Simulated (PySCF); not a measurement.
# C2H3N (isocyanomethane) at TPSS/def2-SVPD

What is the vertical ionisation energy of C2H3N (isocyanomethane) at TPSS/def2-SVPD? Input form: a Python script.

Program for the calculation: PySCF 2.14.0.

2 further runs of the same task are left out: 1 that didn't finish, 1 set aside as unsound or not needed.

**Experimental background.**

From NIST CCCBDB, for the gas: dipole moment 3.85 D.

The runs below are set against these values where they give the same quantity.

### 1 The molecule

C2H3N: 6 atoms, total charge 0, spin state singlet. SMILES: `[C-]#[N+]C`. The shape is that of a PBE0-D4/def2-TZVP optimisation.

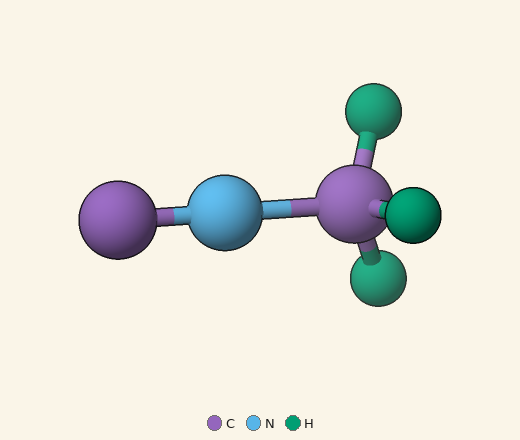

The structure, seen from a chosen angle (carbon purple, nitrogen blue, hydrogen teal).

### 2 A single-point energy at TPSS/def2-SVPD

mol.xyz

```xyz
6
C2H3N
C      0.799440    -1.723200     0.884040
N      0.355210    -0.765800     0.392860
C     -0.182520     0.393390    -0.201820
H     -1.130780     0.156250    -0.686030
H      0.510850     0.783150    -0.948300
H     -0.352210     1.156210     0.559240
```

input.py

```python
from pyscf import gto, dft

mol = gto.Mole()
mol.atom = 'mol.xyz'
mol.charge = 0
mol.basis = 'def2-svpd'
mol.max_memory = 1860
mol.verbose = 4
mol.spin = 0
mol.build()

mf = dft.RKS(mol, xc='tpss')
mf.grids.level = 5
mf.conv_tol = 1e-10
mf.kernel()
if not mf.converged:
    mf = mf.newton().run(mf.mo_coeff, mf.mo_occ)

energy = mf.e_tot
print('Final energy', energy)
```

The run is started by

```
OMP_NUM_THREADS=1 python input.py
```

Output:

```text
PySCF version 2.14.0

[... 73 lines left out ...]
converged SCF energy = -132.648421643091
Final energy -132.6484216430912
```

Wall time 19 s (1 thread of Arm Neoverse V2, shared host); peak memory 0.44 GiB.

### 3 The doublet cation, same level

run.py

```python
from pyscf import gto, dft

mol = gto.Mole()
mol.atom = '''
C    0.799440  -1.723200   0.884040
N    0.355210  -0.765800   0.392860
C   -0.182520   0.393390  -0.201820
H   -1.130780   0.156250  -0.686030
H    0.510850   0.783150  -0.948300
H   -0.352210   1.156210   0.559240
'''
mol.spin = 1
mol.charge = 1
mol.basis = 'def2-svpd'
mol.verbose = 3
mol.max_memory = 1860
mol.build()

ks = dft.UKS(mol, xc='tpss')
ks.grids.level = 5
ks.conv_tol = 1e-10
ks.kernel()
if not ks.converged:
    ks = ks.newton().run(ks.mo_coeff, ks.mo_occ)

e_tot = ks.e_tot
print('Final energy', e_tot)
```

The run is started by

```
OMP_NUM_THREADS=1 python run.py
```

Output:

```text
WARN: HOMO -0.573275387065035 >= LUMO -0.573271776183824

converged SCF energy = -132.241675535046  <S^2> = 0.78680176  2S+1 = 2.0364693
Final energy -132.24167553504623
```

It took 50 s on 1 thread of Arm Neoverse V2, shared host; peak memory 0.48 GiB.

### 4 Results

At TPSS/def2-SVPD:

| quantity | value |
| --- | --- |
| singlet C2H3N: total energy | -132.64842 Eh |
| singlet C2H3N: dipole moment | 3.95 D |
| singlet C2H3N: HOMO energy | -7.17 eV |
| singlet C2H3N: LUMO energy | -0.15 eV |
| singlet C2H3N: HOMO–LUMO gap | 7.02 eV |
| doublet cation: total energy | -132.24168 Eh |
| doublet cation: HOMO energy (highest over α and β) | -15.87 eV |
| doublet cation: LUMO energy (lowest over α and β) | -14.87 eV |
| doublet cation: ⟨S²⟩ | 0.787 |
| vertical ionisation energy (to the doublet cation) | 11.068 eV |

What this shows: The vertical ionisation energy comes to 11.07 eV (1068 kJ/mol). The negative HOMO energy of the first species, 7.17 eV, lies 3.90 eV below that difference. At TPSS/def2-SVPD: The measured dipole moment is 3.85 D (NIST CCCBDB); the computed value is 0.10 D (2.7 %) too high.
